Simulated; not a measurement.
# ZnPt seen along its three axes

ZnPt (space group P4/mmm, No. 123), a = 2.857 Å and c = 3.466 Å. This is the relaxed structure, by r²SCAN.

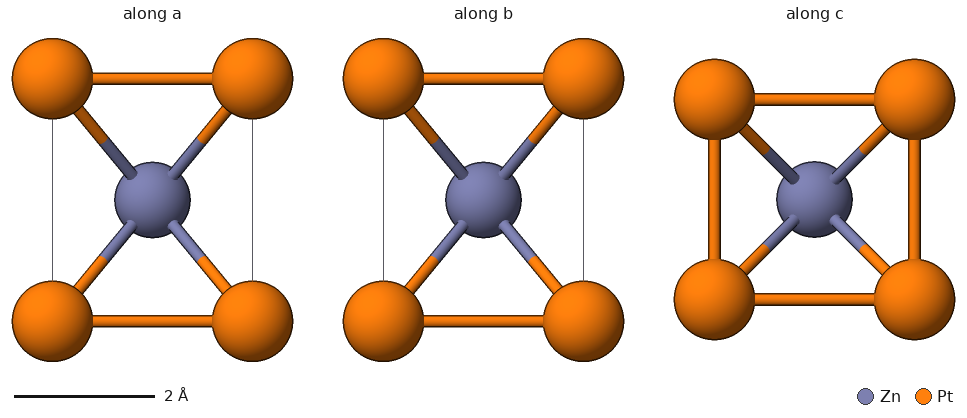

Down c the outline of the cell is a square, 2.86 Å on a side. The other two views show the cell's height c = 3.47 Å.

Atoms that lie behind one another merge in such a view: the 9 balls drawn show at 5 places down a, 5 places down b and 5 places down c.

The structure is taken as given: this run doesn't tell whether it is the form that the compound takes at room conditions.

The run (cell relaxation, r2SCAN, ZnPt, 2 atoms, k-mesh 13×13×11, cutoff 500 eV) took 51 s on 1 thread of Arm Neoverse V2, shared host.
